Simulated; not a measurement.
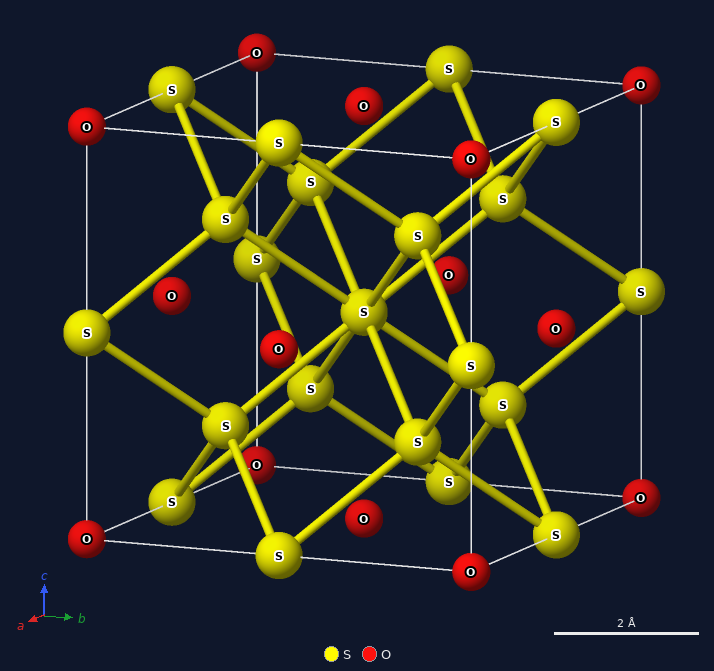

Ball-and-stick representation of a periodic structure, projected slightly off an axis. The conventional unit cell is outlined; an atom on or near a face, edge or corner is repeated at each equivalent position. Cell: a = 5.84 Å, b = 5.84 Å, c = 5.84 Å, α = 90.00°, β = 90.00°, γ = 90.00°.

The cell started as a structure type filled with these elements by a generator (whether the compound takes this form wasn't checked). Earlier steps of the study, as a rule a relaxation of our own, may have changed the cell and positions, so they can lie some per cent off the listed ones. It went into a calculation with the program.

Explain the picture.

The structure is one of S3O. Its lattice is face-centred cubic, its space group Fm-3m (No. 225). The arrangement is known as D0₃ (BiF₃ or Fe₃Al type). Counting shared atoms by their share gives 12 S, 4 O, or 16 atoms. The numbers of neighbours within bonding distance are S 4 to 8 (mean 5.3).

Theory: DFT PBE+D3(BJ), scalar-relativistic, plane waves, PAW. Numerical settings: a kinetic-energy cutoff of 420 eV, k-points about 0.13 Å⁻¹ apart, Gaussian smearing of 0.1 eV, no spin polarisation.

Metal or not?

A metal: bands cross the Fermi level.

How charged are the atoms, by the Bader scheme?

S +0.22 e; O -0.67 e.

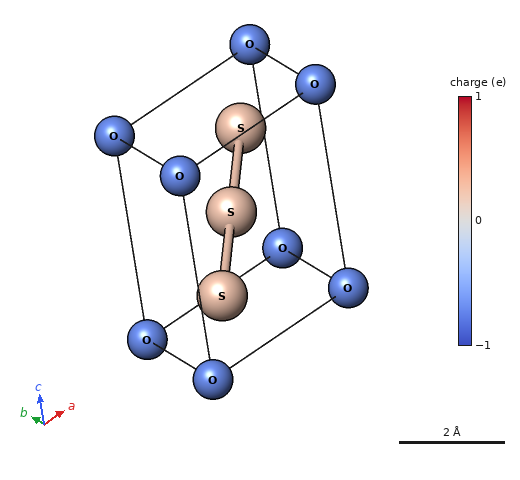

The atoms coloured by those charges. The run's cell of 4 atoms is drawn, so axes and origin can differ from the first picture.

Does the calculation find this structure at rest?

Yes. All forces vanish to within 0.01 eV/Å. The pressure is 0.0 GPa, close to zero.

The PBE+D3(BJ) single point behind this (4 atoms in its input) took 74 s of wall time on one thread of Intel Xeon at 2.5 GHz (Skylake/Cascade Lake), with a peak memory of 0.4 GiB. Launch command: `dft run input.yaml --threads 1 --pin off --max-ram 2560MiB --backend cpu --events-out ev --progress --plain --runs-dir out`. The host was shared, and the program was a development build.
